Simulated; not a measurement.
# Phonons of Si

Si, cubic, space group Fd3̄m (No. 227), a = 5.402 Å. The phonons were computed with LDA from displaced atoms in supercells that cover a 6 × 6 × 6 mesh of wavevectors (a plane-wave cutoff of 420 eV and 12 × 12 × 12 k-points for the unit cell), at the computed lattice constants. The density of states beside it is slightly smoothed.

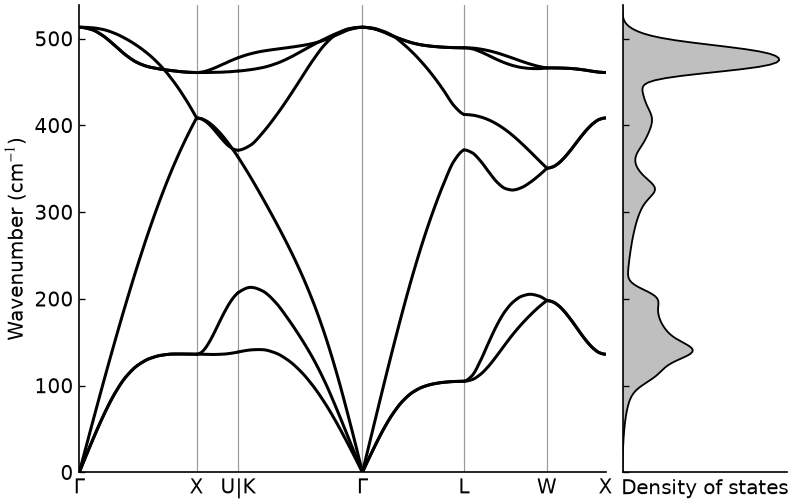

**How many atoms does the primitive cell hold, judging by the number of branches?** Two: there are 6 branches, three for each atom.

**What is the highest frequency on the path, in cm⁻¹ and in THz?** 513 cm⁻¹, which is 15.39 THz.

**Which of the acoustic branches coincide along a line from Γ?** Along Γ–X, for example, the two lowest branches coincide: they are the transverse acoustic pair, which reaches 136 cm⁻¹ at X.

**What do the slopes of the acoustic branches at Γ tell?** The slopes of the acoustic branches next to Γ give speeds of sound towards X of 5.3 km/s for the two transverse waves and 8.2 km/s for the longitudinal one.

The crystal structure behind this run, an ordinary form of Si, was measured under non-ambient conditions.

Measured cost: 46 min on 8 threads of Arm Neoverse V1, shared host (finite-displacement phonons and thermal conductivity, LDA, Si, 2 atoms in the unit cell, k-mesh 12×12×12, cutoff 420 eV, q-mesh 6×6×6, third-order supercell 3×3×3, dense mesh 19×19×19).
